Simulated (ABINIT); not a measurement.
# CsI (Pm-3m): G0W0 in ABINIT against the wavefunction cutoff in GW, part 2 of 2

How does the gap of CsI (Pm-3m) converge in the wavefunction cutoff in GW?

ABINIT 10.8.3; PBE and many-body steps on it, plane waves. Known limits of the many-body steps: not at the basis limit; no spin-orbit coupling.

So far. Step 2 (Screening, 4×4×4 mesh, 118 bands, screening to 130.6 eV): Local fields lower ε∞ by 18 %. Step 5 (15.5 Ha): The gap on the mesh goes from 3.88 eV to 5.60 eV, a correction of +1.71 eV.

### Step 6. Screening, 4×4×4 mesh, 118 bands, screening to 130.6 eV

This step: RPA screening on PBE, plane waves, norm-conserving pseudopotentials.

File run.abi:

```
acell 3*1.0 Angstrom
rprim 
  4.566700000000 0.000000000000 0.000000000000
  0.000000000000 4.566700000000 0.000000000000
  0.000000000000 0.000000000000 4.566700000000
ntypat 2
znucl 55 53
natom 2
typat 1 2
xred 
  0.000000000000 0.000000000000 0.000000000000
  0.500000000000 0.500000000000 0.500000000000
pp_dirpath "pseudos"
pseudos "Cs.upf, I.upf"
ecut 31
ngkpt 4 4 4
nshiftk 1
shiftk 0 0 0
kptopt 1
chksymbreak 0
istwfk *1
occopt 1
irdwfk 1
optdriver 3
nband 118
ecuteps 4.8
inclvkb 2
awtr 1
symchi 1
ecutwfn 23.2
indata_prefix "in"
outdata_prefix "out"
tmpdata_prefix "tmp"
```

On the command line:

```sh
OMP_NUM_THREADS=1 mpirun -n 4 abinit run.abi > log
```

Log:

```text
.Version 10.8.3 of ABINIT. v10.8.2 released Aug 2026.

 Symmetries : space group Pm -3 m (#221); Bravais cP (primitive cubic)
[... echo of the input left out ...]
== DATASET  1 ==================================================================
-   mpi_nproc: 4, omp_nthreads: 1 (-1 if OMP is not activated)

--- !DatasetInfo
iteration_state: {dtset: 1, }
dimensions: {natom: 2, nkpt: 10, mband: 118, nsppol: 1, nspinor: 1, nspden: 1, mpw: 3468, }
cutoff_energies: {ecut:  23.2, pawecutdg:  -1.0, }
[...]
--------------------------------------------------------------------------------
[... chi0 elements left out ...]
 For q-point:  0.000010 0.000020 0.000030
  dielectric constant =   3.1230
  dielectric constant without local fields =   3.8020

  Average fulfillment of the sum rule on Im[epsilon] for q-point    1 :     89.69  [%]
[... wings left out ...]
  q-point number  2        q = ( 0.250000, 0.000000, 0.000000) [r.l.u.]
--------------------------------------------------------------------------------
[... chi0 elements left out ...]
  Average fulfillment of the sum rule on Im[epsilon] for q-point    2 :    102.53  [%]

 [... 8 further q-points ...]
```

Wall time 32 s (4 MPI ranks of Intel Xeon Platinum 8488C (Sapphire Rapids), shared host); peak memory 0.91 GiB; 2.1 min of CPU time.

This step gave:

```
ε∞ with local fields, on this mesh, along the program's q direction : 3.123
the same without local fields                                       : 3.802
plasma frequency                                                    : 15.22 eV
plane waves in the screening matrix                                 : 341
```

### Step 7. 23.2 Ha

This step: G0W0 on PBE, plane waves, norm-conserving pseudopotentials.

Changes to run.abi since step 6:

```diff
@@ -23,8 +23,17 @@
 irdwfk 1
-optdriver 3
+optdriver 4
 nband 118
+gwcalctyp 0
+ecutsigx 23.2
+symsigma 1
+nkptgw 2
+kptgw 
+  0.5000000000 0.5000000000 0.0000000000
+  0.0000000000 0.0000000000 0.0000000000
+bdgw 
+  6 10
+  6 11
 ecuteps 4.8
-inclvkb 2
-awtr 1
-symchi 1
+irdscr 1
+ppmodel 1
 ecutwfn 23.2
```

Log:

```text
.Version 10.8.3 of ABINIT. v10.8.2 released Aug 2026.

 Symmetries : space group Pm -3 m (#221); Bravais cP (primitive cubic)
[... echo of the input left out ...]
== DATASET  1 ==================================================================
-   mpi_nproc: 4, omp_nthreads: 1 (-1 if OMP is not activated)

--- !DatasetInfo
iteration_state: {dtset: 1, }
dimensions: {natom: 2, nkpt: 10, mband: 118, nsppol: 1, nspinor: 1, nspden: 1, mpw: 3468, }
cutoff_energies: {ecut:  23.2, pawecutdg:  -1.0, }
[...]
Band     E0 <VxcDFT>   SigX SigC(E0)      Z dSigC/dE  Sig(E)    E-E0       E
[...]
10   5.570  -6.929  -3.251  -2.999   0.841  -0.190  -6.358   0.571   6.141
       11   5.570  -6.929  -3.251  -2.999   0.841  -0.190  -6.358   0.571   6.141

== END DATASET(S) ==============================================================
================================================================================

 -outvars: echo values of variables after computation  --------
           etotal      0.0000000000E+00
            nband         118
             nkpt          10
          spgroup         221
 [... the other variables as echoed above ...]

 Calculation completed.
```

Elapsed: 23 s, on 4 MPI ranks; peak memory 1.1 GiB.

Numbers from this step:

- G0W0 gap on the points computed: 5.596 eV
- starting gap on the mesh: 3.883 eV
- k of the valence top: 0.5, 0.5, 0
- k of the conduction bottom: 0, 0, 0
- least direct G0W0 gap on the computed points: 5.694 eV

Against the run before, the gap moves by +0.000 eV.

### Step 8. Screening, 4×4×4 mesh, 118 bands, screening to 130.6 eV

This step: RPA screening on PBE, plane waves, norm-conserving pseudopotentials.

Changes to run.abi since step 7:

```diff
@@ -23,18 +23,8 @@
 irdwfk 1
-optdriver 4
+optdriver 3
 nband 118
-gwcalctyp 0
-ecutsigx 23.2
-symsigma 1
-nkptgw 2
-kptgw 
-  0.5000000000 0.5000000000 0.0000000000
-  0.0000000000 0.0000000000 0.0000000000
-bdgw 
-  6 10
-  6 11
 ecuteps 4.8
-irdscr 1
-ppmodel 1
-ecutwfn 23.2
+inclvkb 2
+awtr 1
+symchi 1
 indata_prefix "in"
```

Log:

```text
.Version 10.8.3 of ABINIT. v10.8.2 released Aug 2026.

 Symmetries : space group Pm -3 m (#221); Bravais cP (primitive cubic)
[... echo of the input left out ...]
== DATASET  1 ==================================================================
-   mpi_nproc: 4, omp_nthreads: 1 (-1 if OMP is not activated)

--- !DatasetInfo
iteration_state: {dtset: 1, }
dimensions: {natom: 2, nkpt: 10, mband: 118, nsppol: 1, nspinor: 1, nspden: 1, mpw: 5400, }
cutoff_energies: {ecut:  31.0, pawecutdg:  -1.0, }
[...]
--------------------------------------------------------------------------------
[... chi0 elements left out ...]
 For q-point:  0.000010 0.000020 0.000030
  dielectric constant =   3.1231
  dielectric constant without local fields =   3.8022

  Average fulfillment of the sum rule on Im[epsilon] for q-point    1 :     89.69  [%]
[... wings left out ...]
  q-point number  2        q = ( 0.250000, 0.000000, 0.000000) [r.l.u.]
--------------------------------------------------------------------------------
[... chi0 elements left out ...]
  Average fulfillment of the sum rule on Im[epsilon] for q-point    2 :    102.53  [%]

 [... 8 further q-points ...]
```

It took 38 s on 4 MPI ranks; peak memory 1.3 GiB; 2.5 min of CPU time.

This step gave:

```
ε∞ with local fields, on this mesh, along the program's q direction : 3.123
the same without local fields                                       : 3.802
plasma frequency                                                    : 15.22 eV
plane waves in the screening matrix                                 : 341
```

### Step 9. 31 Ha

This step: G0W0 on PBE, plane waves, norm-conserving pseudopotentials.

Changes to run.abi since step 8:

```diff
@@ -23,8 +23,17 @@
 irdwfk 1
-optdriver 3
+optdriver 4
 nband 118
+gwcalctyp 0
+ecutsigx 31
+symsigma 1
+nkptgw 2
+kptgw 
+  0.5000000000 0.5000000000 0.0000000000
+  0.0000000000 0.0000000000 0.0000000000
+bdgw 
+  6 10
+  6 11
 ecuteps 4.8
-inclvkb 2
-awtr 1
-symchi 1
+irdscr 1
+ppmodel 1
 indata_prefix "in"
```

Log:

```text
.Version 10.8.3 of ABINIT. v10.8.2 released Aug 2026.

 Symmetries : space group Pm -3 m (#221); Bravais cP (primitive cubic)
[... echo of the input left out ...]
== DATASET  1 ==================================================================
-   mpi_nproc: 4, omp_nthreads: 1 (-1 if OMP is not activated)

--- !DatasetInfo
iteration_state: {dtset: 1, }
dimensions: {natom: 2, nkpt: 10, mband: 118, nsppol: 1, nspinor: 1, nspden: 1, mpw: 5400, }
cutoff_energies: {ecut:  31.0, pawecutdg:  -1.0, }
[...]
Band     E0 <VxcDFT>   SigX SigC(E0)      Z dSigC/dE  Sig(E)    E-E0       E
[...]
10   5.570  -6.929  -3.251  -2.999   0.841  -0.190  -6.358   0.571   6.141
       11   5.570  -6.929  -3.251  -2.999   0.841  -0.190  -6.358   0.571   6.141

== END DATASET(S) ==============================================================
================================================================================

 -outvars: echo values of variables after computation  --------
           etotal      0.0000000000E+00
            nband         118
             nkpt          10
          spgroup         221
 [... the other variables as echoed above ...]

 Calculation completed.
```

Run time: 23 s. Hardware: 4 MPI ranks; peak memory 1.4 GiB.

This step gave:

```yaml
g0w0_gap_on_the_points_computed: 5.596 eV
starting_gap_on_the_mesh: 3.883 eV
k_of_the_valence_top: 0.5, 0.5, 0
k_of_the_conduction_bottom: 0, 0, 0
least_direct_g0w0_gap_on_the_computed_points: 5.694 eV
```

Against the run before, the gap moves by +0.000 eV.

### Step 10. Side by side

Times are wall times on 4 MPI ranks of Intel Xeon Platinum 8488C (Sapphire Rapids), shared host, good to a factor of about two. A run's time includes the screening step that it read.

| run | mesh | bands | screening cutoff (eV) | DFT gap (eV) | gap on the mesh (eV) | direct (eV) | ε∞ used | time |
| --- | --- | --- | --- | --- | --- | --- | --- | --- |
| 9.3 Ha | 4×4×4 | 118 | 130.6 | 3.883 | 5.591 | 5.689 | 3.13 | 50 s |
| 15.5 Ha | 4×4×4 | 118 | 130.6 | 3.883 | 5.596 | 5.694 | 3.12 | 50 s |
| 23.2 Ha | 4×4×4 | 118 | 130.6 | 3.883 | 5.596 | 5.694 | 3.12 | 56 s |
| 31 Ha | 4×4×4 | 118 | 130.6 | 3.883 | 5.596 | 5.694 | 3.12 | 61 s |

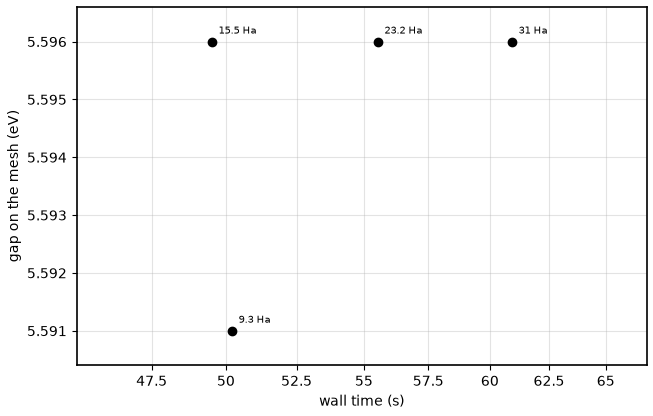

Result against wall time.

### Step 11. Outcome

```yaml
9p3_ha: 5.591 eV
15p5_ha: 5.596 eV
23p2_ha: 5.596 eV
31_ha: 5.596 eV
known_limits: not at the basis limit; no spin-orbit coupling
```

In words: The setting moved: wavefunction cutoff in GW. From 9.3 Ha to 31 Ha the gap moves by +0.005 eV. It holds to 0.03 eV from 9.3 Ha on. Bands and screening cutoff are coupled, so a series along one setting does not show full convergence. The exchange cutoff follows the wavefunction cutoff here. Bands and cutoff are finite, so the gap is not at the basis limit. The miss can reach some tenths of an eV and take either sign; the mesh is an error of its own. In the G0W0 runs levels were corrected at 2 k points alone, so a gap called «on the mesh» is the least over those, and an edge elsewhere would be missed. The many-body steps are scalar-relativistic: spin-orbit coupling is not in them.

[Paths, hosts, dates, memory and timing lines, banners, echoed tables and standing remarks are left out of the program output.]

[Logs are printed without paths, hosts, clocks, repeated set-up lines and the standing remarks that a program may print on its own settings, such as how far it seeks lower states.]

[Runs of the session that timed out or met a known fault of the program may be left out.]

[Hosts, paths, dates, database ids (printed as entryN), source tags and the programs' standing remarks are cut or masked in the printed files.]

[G0W0 gaps are taken among the corrected bands and points alone; a level outside them can change the order at an edge.]

[Where the unnamed code stands beside ABINIT at settings called matched, ABINIT's density can come from a denser mesh and the files from another edition; pairs whose starting gaps differed by over 0.03 eV were left out, so agreement reads better than it is.]
